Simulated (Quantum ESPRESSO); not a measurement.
# Monolayer CdCl2: surface electronic structure, part 8 of 8

Aim: the bands that angle-resolved photoemission would see on monolayer CdCl2, and the vacuum level. Spin–orbit coupling is left out of the bands unless a step names it.

Quantum ESPRESSO 7.5; DFT, PBEsol, plane waves, ultrasoft GBRV pseudopotentials, scalar-relativistic.

So far. Step 2 (The crystal that the slab is cut from): At this level the gap is 2.90 eV on the k-mesh of the self-consistent run, which can miss the band edges.

## 11. Before relaxation: bands

The bands are solved at chosen points on the fixed potential, and their plane-wave coefficients give each state's share by layer.

File bands.in:

```
&control
  calculation = 'bands'
  prefix = 'pes'
  outdir = './tmp'
  pseudo_dir = './pp'
  verbosity = 'high'
/
&system
  ibrav = 0
  nat = 3
  ntyp = 2
  ecutwfc = 40.0
  ecutrho = 200.0
  occupations = 'smearing'
  nbnd = 21
  smearing = 'fd'
  degauss = 0.00147
/
&electrons
  conv_thr = 1.8e-08
  mixing_beta = 0.3
  electron_maxstep = 120
  mixing_mode = 'local-TF'
  diago_full_acc = .true.
/
ATOMIC_SPECIES
Cl 35.4500 cl_pbesol_v1.4.uspp.F.UPF
Cd 112.4140 cd_pbesol_v1.uspp.F.UPF
CELL_PARAMETERS angstrom
 4.077075690 0.000000000 0.000000000
 0.000000000 4.077075690 0.000000000
 0.000000000 0.000000000 17.874857451
ATOMIC_POSITIONS crystal
Cl 0.500000000 0.000000000 0.580416234
Cd 0.500000000 0.500000000 0.500000000
Cl 0.000000000 0.500000000 0.419583766
K_POINTS crystal
48
 0.50000000 0.50000000 0.00000000 1
 0.47500000 0.47500000 0.00000000 1
 0.45000000 0.45000000 0.00000000 1
 0.42500000 0.42500000 0.00000000 1
 0.40000000 0.40000000 0.00000000 1
 0.37500000 0.37500000 0.00000000 1
 ! [... 40 more points ...]
 0.50000000 0.42857143 0.00000000 1
 0.50000000 0.46428571 0.00000000 1
```

Started as:

```console
$ OMP_NUM_THREADS=1 mpirun -n 4 pw.x -nk 4 -in bands.in > bands.out
```

The program printed:

```text
[banner, memory and clock lines left out]
Program PWSCF v.7.5 starts

          URL

     Atomic positions and unit cell read from directory:
     ./tmp/pes.save/

     Message from routine setup:
     using ibrav=0 with symmetry is DISCOURAGED, use correct ibrav instead

     G-vector sticks info

     bravais-lattice index     =            0
     lattice parameter (alat)  =       7.7046  a.u.
     unit-cell volume          =    2005.1032 (a.u.)^3
     number of atoms/cell      =            3
     number of atomic types    =            2
     number of electrons       =        26.00
     number of Kohn-Sham states=           21
     kinetic-energy cutoff     =      40.0000  Ry
     charge density cutoff     =     200.0000  Ry
     Exchange-correlation= SLA  PW   PSX  PSC
                           (   1   4  10   8   0   0   0)

     celldm(1)=   7.704556  celldm(2)=   0.000000  celldm(3)=   0.000000
     celldm(4)=   0.000000  celldm(5)=   0.000000  celldm(6)=   0.000000

     crystal axes: (cart. coord. in units of alat)
               a(1) = (   1.000000   0.000000   0.000000 )
               a(2) = (   0.000000   1.000000   0.000000 )
               a(3) = (   0.000000   0.000000   4.384235 )

     reciprocal axes: (cart. coord. in units 2 pi/alat)
               b(1) = (  1.000000  0.000000  0.000000 )
               b(2) = (  0.000000  1.000000  0.000000 )
               b(3) = (  0.000000  0.000000  0.228090 )

     PseudoPot. # 1 for Cl read from file:
     ./pp/cl_pbesol_v1.4.uspp.F.UPF
     Pseudo is Ultrasoft + core correction, Zval =  7.0
     Generated by new atomic code, or converted to UPF format
     Using radial grid of  909 points,  6 beta functions with:
                l(1) =   0
                l(2) =   0
                l(3) =   1
                l(4) =   1
                l(5) =   2
                l(6) =   2
     Q(r) pseudized with  8 coefficients,  rinner =    1.300   1.300   1.300
                                                       1.300   1.300

     PseudoPot. # 2 for Cd read from file:
     ./pp/cd_pbesol_v1.uspp.F.UPF
     Pseudo is Ultrasoft + core correction, Zval = 12.0
     Generated by new atomic code, or converted to UPF format
     Using radial grid of  889 points,  6 beta functions with:
                l(1) =   0
                l(2) =   0
                l(3) =   1
                l(4) =   1
                l(5) =   2
                l(6) =   2
     Q(r) pseudized with  6 coefficients,  rinner =    1.000   1.000   1.000
                                                       1.000   1.000

     atomic species   valence    mass     pseudopotential
     Cl                7.00    35.45000     Cl( 1.00)
     Cd               12.00   112.41400     Cd( 1.00)

      8 Sym. Ops. (no inversion) found

                                    s                        frac. trans.

      isym =  1     identity

 cryst.   s( 1) = (     1          0          0      )
                  (     0          1          0      )
                  (     0          0          1      )

 cart.    s( 1) = (  1.0000000  0.0000000  0.0000000 )
                  (  0.0000000  1.0000000  0.0000000 )
                  (  0.0000000  0.0000000  1.0000000 )

      isym =  2     180 deg rotation - cart. axis [0,0,1]

 cryst.   s( 2) = (    -1          0          0      )
                  (     0         -1          0      )
                  (     0          0          1      )

 cart.    s( 2) = ( -1.0000000  0.0000000  0.0000000 )
                  (  0.0000000 -1.0000000  0.0000000 )
                  (  0.0000000  0.0000000  1.0000000 )

      isym =  3     180 deg rotation - cart. axis [1,1,0]

 cryst.   s( 3) = (     0          1          0      )
                  (     1          0          0      )
                  (     0          0         -1      )

 cart.    s( 3) = (  0.0000000  1.0000000  0.0000000 )
                  (  1.0000000  0.0000000  0.0000000 )
                  (  0.0000000  0.0000000 -1.0000000 )

      isym =  4     180 deg rotation - cart. axis [1,-1,0]

 cryst.   s( 4) = (     0         -1          0      )
                  (    -1          0          0      )
                  (     0          0         -1      )

 cart.    s( 4) = (  0.0000000 -1.0000000  0.0000000 )
                  ( -1.0000000  0.0000000  0.0000000 )
                  (  0.0000000  0.0000000 -1.0000000 )

      isym =  5     inv. 180 deg rotation - cart. axis [0,1,0]

 cryst.   s( 5) = (     1          0          0      )
[...]
cart.    s( 5) = (  1.0000000  0.0000000  0.0000000 )
[...]
isym =  6     inv. 180 deg rotation - cart. axis [1,0,0]

 cryst.   s( 6) = (    -1          0          0      )
[...]
cart.    s( 6) = ( -1.0000000  0.0000000  0.0000000 )
[...]
isym =  7     inv.  90 deg rotation - cart. axis [0,0,-1]

 cryst.   s( 7) = (     0          1          0      )
                  (    -1          0          0      )
                  (     0          0         -1      )

 cart.    s( 7) = (  0.0000000 -1.0000000  0.0000000 )
                  (  1.0000000  0.0000000  0.0000000 )
                  (  0.0000000  0.0000000 -1.0000000 )

      isym =  8     inv.  90 deg rotation - cart. axis [0,0,1]

 cryst.   s( 8) = (     0         -1          0      )
                  (     1          0          0      )
                  (     0          0         -1      )

 cart.    s( 8) = (  0.0000000  1.0000000  0.0000000 )
                  ( -1.0000000  0.0000000  0.0000000 )
                  (  0.0000000  0.0000000 -1.0000000 )

   Cartesian axes

     site n.     atom                  positions (alat units)
         1        Cl     tau(   1) = (   0.5000000   0.0000000   2.5446811  )
         2        Cd     tau(   2) = (   0.5000000   0.5000000   2.1921174  )
         3        Cl     tau(   3) = (   0.0000000   0.5000000   1.8395538  )

   Crystallographic axes

     site n.     atom                  positions (cryst. coord.)
         1        Cl     tau(   1) = (  0.5000000  0.0000000  0.5804162  )
         2        Cd     tau(   2) = (  0.5000000  0.5000000  0.5000000  )
         3        Cl     tau(   3) = (  0.0000000  0.5000000  0.4195838  )

     number of k points=    48  Fermi-Dirac smearing, width (Ry)=  0.0015
                       cart. coord. in units 2pi/alat
        k(    1) = (   0.5000000   0.5000000   0.0000000), wk =   0.0416667
        k(    2) = (   0.4750000   0.4750000   0.0000000), wk =   0.0416667
        k(    3) = (   0.4500000   0.4500000   0.0000000), wk =   0.0416667
        k(    4) = (   0.4250000   0.4250000   0.0000000), wk =   0.0416667
[...]
k(   11) = (   0.2500000   0.2500000   0.0000000), wk =   0.0416667
        k(   12) = (   0.2250000   0.2250000   0.0000000), wk =   0.0416667
        k(   13) = (   0.2000000   0.2000000   0.0000000), wk =   0.0416667
        k(   14) = (   0.1750000   0.1750000   0.0000000), wk =   0.0416667
        k(   15) = (   0.1500000   0.1500000   0.0000000), wk =   0.0416667
        k(   16) = (   0.1250000   0.1250000   0.0000000), wk =   0.0416667
[...]
cryst. coord.
[...]
k(   41) = (   0.5000000   0.2142857   0.0000000), wk =   0.0416667
        k(   42) = (   0.5000000   0.2500000   0.0000000), wk =   0.0416667
        k(   43) = (   0.5000000   0.2857143   0.0000000), wk =   0.0416667
        k(   44) = (   0.5000000   0.3214286   0.0000000), wk =   0.0416667
        k(   45) = (   0.5000000   0.3571429   0.0000000), wk =   0.0416667
        k(   46) = (   0.5000000   0.3928571   0.0000000), wk =   0.0416667
        k(   47) = (   0.5000000   0.4285714   0.0000000), wk =   0.0416667
        k(   48) = (   0.5000000   0.4642857   0.0000000), wk =   0.0416667

     Dense  grid:    95989 G-vectors     FFT dimensions: (  36,  36, 160)

     Smooth grid:    68533 G-vectors     FFT dimensions: (  32,  32, 144)

     Dynamical RAM for                 wfc:       2.74 MB

     Dynamical RAM for     wfc (w. buffer):       2.74 MB

     Dynamical RAM for           str. fact:       2.93 MB

     Dynamical RAM for           local pot:       0.00 MB

     Dynamical RAM for          nlocal pot:       7.06 MB

     Dynamical RAM for                qrad:       2.27 MB

     Dynamical RAM for          rho,v,vnew:       9.14 MB

     Dynamical RAM for           G-vectors:       6.02 MB

     Dynamical RAM for          h,s,v(r/c):       0.08 MB

     Dynamical RAM for          <psi|beta>:       0.02 MB

     Dynamical RAM for                 psi:       5.49 MB

     Dynamical RAM for                hpsi:       5.49 MB

     Dynamical RAM for                spsi:       5.49 MB

     Dynamical RAM for      wfcinit/wfcrot:       5.50 MB

     Dynamical RAM for           addusdens:      69.94 MB

     Check: negative core charge=   -0.000001

     The potential is recalculated from file :
     ./tmp/pes.save/charge-density

     negative rho (up, down):  5.103E-02 0.000E+00
     Starting wfcs are   17 randomized atomic wfcs +    4 random wfcs

     Band Structure Calculation
     Davidson diagonalization with overlap

     Computing kpt #:     1  of    12 on this pool

     Computing kpt #:     2  of    12 on this pool

     Computing kpt #:     3  of    12 on this pool

     Computing kpt #:     4  of    12 on this pool

     Computing kpt #:     5  of    12 on this pool

     Computing kpt #:     6  of    12 on this pool

     Computing kpt #:     7  of    12 on this pool

     Computing kpt #:     8  of    12 on this pool

     Computing kpt #:     9  of    12 on this pool

     Computing kpt #:    10  of    12 on this pool

     Computing kpt #:    11  of    12 on this pool

     Computing kpt #:    12  of    12 on this pool

     ethr =  6.92E-11,  avg # of iterations = 70.5

     End of band structure calculation

          k = 0.5000 0.5000 0.0000 (  8572 PWs)   bands (ev):

   -18.0550 -18.0550 -11.3996 -11.3560 -11.2360 -11.0978 -11.0978  -8.5600
    -6.8639  -6.2845  -6.2845  -6.0161  -5.8163   0.7826   1.7192   1.7192
     4.5512   5.7594   5.8621   6.1036   6.1036

          k = 0.4750 0.4750 0.0000 (  8567 PWs)   bands (ev):

   -18.0566 -18.0553 -11.4027 -11.3546 -11.2387 -11.1006 -11.0970  -8.5513
    -6.8662  -6.2919  -6.2779  -6.0056  -5.8101   0.7738   1.7299   1.7338
     4.5437   5.5923   5.8200   5.9784   6.1253

          k = 0.4500 0.4500 0.0000 (  8571 PWs)   bands (ev):

   -18.0612 -18.0563 -11.4118 -11.3506 -11.2467 -11.1088 -11.0949  -8.5256
    -6.8720  -6.3107  -6.2585  -5.9777  -5.7920   0.7472   1.7613   1.7771
     4.5234   5.2771   5.6656   5.9394   6.1103

          k = 0.4250 0.4250 0.0000 (  8539 PWs)   bands (ev):

   -18.0689 -18.0578 -11.4258 -11.3442 -11.2599 -11.1212 -11.0926  -8.4838
    -6.8790  -6.3347  -6.2277  -5.9386  -5.7635   0.7020   1.8125   1.8477
     4.4942   4.9477   5.4080   5.8602   5.9870

          k = 0.4000 0.4000 0.0000 (  8545 PWs)   bands (ev):

   -18.0794 -18.0599 -11.4435 -11.3360 -11.2780 -11.1367 -11.0914  -8.4274
    -6.8842  -6.3589  -6.1869  -5.8933  -5.7265   0.6372   1.8817   1.9433
     4.4563   4.6238   5.1251   5.6627   5.8314

          k = 0.3750 0.3750 0.0000 (  8563 PWs)   bands (ev):

   -18.0924 -18.0626 -11.4634 -11.3285 -11.2982 -11.1539 -11.0923  -8.3585
    -6.8845  -6.3804  -6.1377  -5.8447  -5.6835   0.5517   1.9663   2.0603
     4.3077   4.3954   4.8725   5.3707   5.6340

          k = 0.3500 0.3500 0.0000 (  8575 PWs)   bands (ev):

   -18.1077 -18.0657 -11.4844 -11.3381 -11.3037 -11.1719 -11.0964  -8.2791
    -6.8775  -6.3974  -6.0813  -5.7945  -5.6369   0.4448   2.0631   2.1940
     3.9976   4.2718   4.7003   5.0475   5.4376

          k = 0.3250 0.3250 0.0000 (  8553 PWs)   bands (ev):

   -18.1249 -18.0692 -11.5055 -11.3657 -11.2928 -11.1900 -11.1041  -8.1914
    -6.8613  -6.4090  -6.0189  -5.7436  -5.5889   0.3164   2.1680   2.3377
     3.6902   4.0764   4.6104   4.7290   5.2798

          k = 0.3000 0.3000 0.0000 (  8553 PWs)   bands (ev):

[...]
3.3833   3.8571   4.4366   4.5355   5.1907

          k = 0.2750 0.2750 0.0000 (  8531 PWs)   bands (ev):

[...]
3.0825   3.6448   4.1860   4.4361   5.1790

          k = 0.2500 0.2500 0.0000 (  8529 PWs)   bands (ev):

[...]
2.8640   3.4529   3.9906   4.3177   5.2170

          k = 0.2250 0.2250 0.0000 (  8531 PWs)   bands (ev):

[...]
2.8695   3.2911   3.8638   4.1975   5.1338

          k = 0.2000 0.2000 0.0000 (  8531 PWs)   bands (ev):

[...]
2.8816   3.1725   3.8148   4.0871   5.0163

          k = 0.1750 0.1750 0.0000 (  8555 PWs)   bands (ev):

[...]
2.8501   3.1093   3.8354   3.9935   4.9143

          k = 0.1500 0.1500 0.0000 (  8561 PWs)   bands (ev):

[...]
2.7908   3.0941   3.9015   3.9208   4.8260

          k = 0.1250 0.1250 0.0000 (  8555 PWs)   bands (ev):

[...]
2.7232   3.1013   3.8718   3.9906   4.7503

[...]
k = 0.5000 0.2143 0.0000 (  8564 PWs)   bands (ev):

[...]
3.9932   4.1103   4.5423   4.8478   4.9962

          k = 0.5000 0.2500 0.0000 (  8558 PWs)   bands (ev):

[...]
4.0782   4.3248   4.6957   4.9727   5.1504

          k = 0.5000 0.2857 0.0000 (  8560 PWs)   bands (ev):

[...]
4.1813   4.5441   4.8885   5.1054   5.3355

          k = 0.5000 0.3214 0.0000 (  8566 PWs)   bands (ev):

[...]
4.2899   4.7551   5.1120   5.2316   5.5011

          k = 0.5000 0.3571 0.0000 (  8552 PWs)   bands (ev):

   -18.0727 -18.0661 -11.4472 -11.3350 -11.2779 -11.1177 -11.1024  -8.4520
    -6.8388  -6.4447  -6.1209  -5.8950  -5.7309   0.6321   1.8925   1.9452
     4.3893   4.9628   5.3388   5.3514   5.6598

          k = 0.5000 0.3929 0.0000 (  8566 PWs)   bands (ev):

   -18.0653 -18.0614 -11.4275 -11.3439 -11.2601 -11.1107 -11.1004  -8.4914
    -6.8626  -6.3861  -6.1827  -5.9393  -5.7653   0.6995   1.8203   1.8462
     4.4666   5.1762   5.4892   5.5442   5.8607

          k = 0.5000 0.4286 0.0000 (  8566 PWs)   bands (ev):

   -18.0597 -18.0579 -11.4123 -11.3505 -11.2468 -11.1042 -11.0989  -8.5267
    -6.8684  -6.3352  -6.2352  -5.9778  -5.7923   0.7462   1.7653   1.7756
     4.5168   5.3989   5.6634   5.7117   6.0874

          k = 0.5000 0.4643 0.0000 (  8570 PWs)   bands (ev):

   -18.0562 -18.0557 -11.4028 -11.3546 -11.2387 -11.0995 -11.0981  -8.5513
    -6.8660  -6.2984  -6.2715  -6.0055  -5.8100   0.7736   1.7309   1.7333
     4.5432   5.6217   5.8230   5.8754   6.2275

     XML data file, pseudopotentials, collected wavefunctions

                                        0.00s GPU  (     849 calls)
```

The job ended after 44 s (4 MPI ranks of Arm Neoverse V1, shared host).

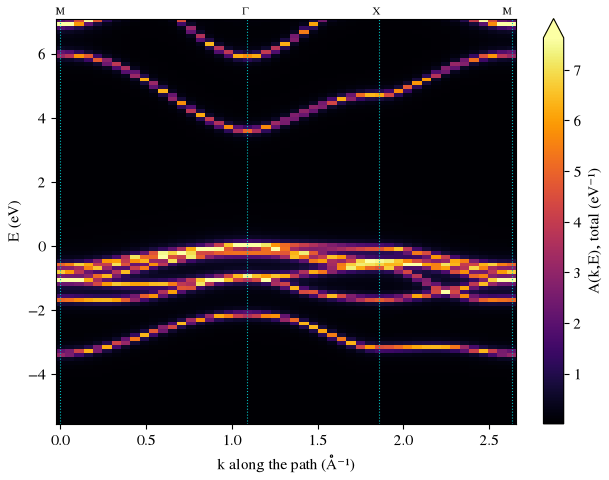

A(k,E), total over k along the path and E. Zero: valence-band maximum.

Peaks of A(k,E) at the labelled points: for each region the eleven nearest the zero at most, each over 6 % of that point's highest, and the highest may be left out; weight and spread sum the levels within three half widths or 0.3 eV, so near peaks share levels. Peaks of the spectral function, the first 40 of 56 rows:

```csv
point,weight on,E (eV),A (1/eV),weight near the peak,rms spread of levels (eV)
M,total,-3.37,6.373,1,0
M,total,-1.67,6.494,1,0
M,total,-1.09,13.04,3,0.127
M,total,-0.83,7.104,4,0.197
M,total,-0.63,6.846,2,0.1
M,total,5.97,6.35,1,0
M,total,6.91,12.74,2,0
M,top,-3.37,1.563,0.245,0
M,top,-1.67,2.32,0.359,0
M,top,-1.09,3.38,0.863,0.132
M,top,-0.83,2.452,1.24,0.199
M,top,-0.63,2.555,0.727,0.1
M,top,5.97,1.438,0.226,0
M,top,6.91,2.938,0.461,0
M,middle,-3.37,1.569,0.247,0
M,middle,-1.67,0.396,0.058,0
M,middle,-1.09,2.938,0.545,0.098
M,middle,-0.83,0.657,0.578,0.137
M,middle,-0.63,0.276,0.119,0.089
M,middle,5.97,2.278,0.359,0
M,middle,6.91,3.356,0.526,0
Γ,total,-2.15,6.36,1,0
Γ,total,-1.01,12.63,2,0
Γ,total,-0.25,6.863,3,0.118
Γ,total,-0.01,12.87,3,0.118
Γ,total,3.61,6.363,1,0
Γ,total,5.91,6.356,1,0
Γ,top,-2.15,1.711,0.269,0
Γ,top,-1.01,4.65,0.737,0
Γ,top,-0.25,2.15,1.127,0.111
Γ,top,-0.01,5.264,1.127,0.111
Γ,top,3.61,1.565,0.246,0
Γ,top,5.91,2.253,0.355,0
Γ,middle,-2.15,1.872,0.295,0
Γ,middle,-1.01,1.545,0.244,0
Γ,middle,-0.25,1.226,0.313,0.123
Γ,middle,-0.01,0.839,0.313,0.123
Γ,middle,3.61,1.849,0.291,0
Γ,middle,5.91,0.757,0.119,0
X,total,-3.21,6.353,1,0
```

Levels are drawn here with a half width of 0.05 eV, so heights of A(k,E) don't compare between steps with other widths.

## 12. Summary of results

```
ionisation potential          : 7.87 eV
electron affinity (Kohn–Sham) : 4.19 eV
```

The valence top of monolayer CdCl2 lies 7.87 eV below the vacuum and the lowest empty level 4.19 eV. The gap on the path is direct at Γ. The scalar-relativistic gap is 0.77 eV wider than in the crystal as given, the usual direction, since the bands that disperse along the stacking narrow in few sheets; relaxation of the sheet may add to it. At 21.2 eV the valence spectrum has its highest listed peaks within 10.8 eV at 0.7 eV (Cl 3p) and 6.2 eV (Cd 4d). At 1486.7 eV the valence spectrum has its highest listed peak within 13 eV at 6.2 eV (Cd 4d). The shell named is the one with most of the intensity, cross sections included, not always the one with most states there. In the main run, from 1486.7 eV towards hard X-rays the Cl 3s share grows by 17 points, as its cross section falls more slowly with photon energy than those of the shells it gains on. With the starting cell and positions, the gap moves from 3.68 to 3.62 eV. The structure comes from a computed Materials Project entry, not from a measurement. Semilocal functionals put filled localised shells such as Cd 4d too near the top of the filled states. Spin–orbit coupling is left out, which matters for the heavy atoms here. The affinity uses the Kohn–Sham gap, which is too small, so the true affinity is lower and the true ionisation potential usually higher.

[Logs are printed without paths, hosts, clocks, repeated set-up lines and the standing remarks that a program may print on its own settings, such as how far it seeks lower states.]

[Hosts, paths, dates, database ids (printed as entryN), source tags and the programs' standing remarks are cut or masked in the printed files.]

[Maps of the electrostatic potential energy from the unnamed code leave out the sawtooth potential of an applied field or a dipole correction, so their vacuum need not be flat; work functions include it.]
